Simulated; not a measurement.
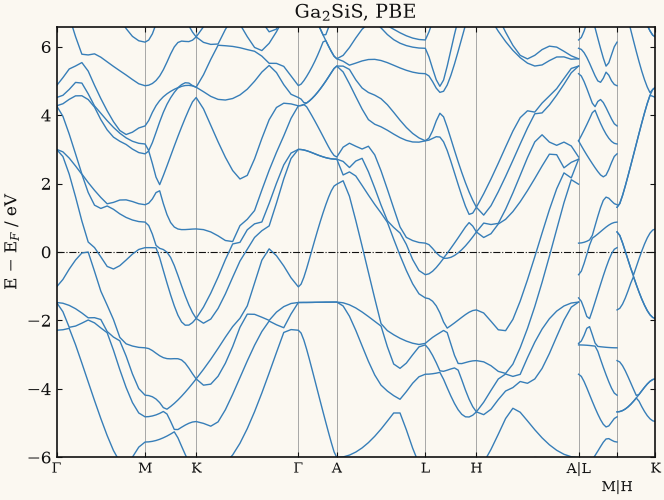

Write a caption that states what the plot shows.

Band structure of Ga$_{2}$SiS, space group P-3m1, 4 atoms in the cell. Level of theory: DFT PBE, scalar-relativistic, plane waves, PAW, no spin polarisation, 18×18×8 k mesh. Energies are counted from the Fermi level.

A metal: 4 bands cross the Fermi level along this path. Bands cross the Fermi level on every line of the path. At A the nearest levels lie 1.47 eV below and 1.98 eV above the Fermi level.

The structure is an invented one, so it need not be a known or stable phase.

Timing: the PBE single point behind this (4 atoms in its input) needed 89 s of wall time on one thread of Intel Xeon Platinum 8488C (Sapphire Rapids), with a peak memory of 0.85 GiB. The host was shared, and the program was a development build.
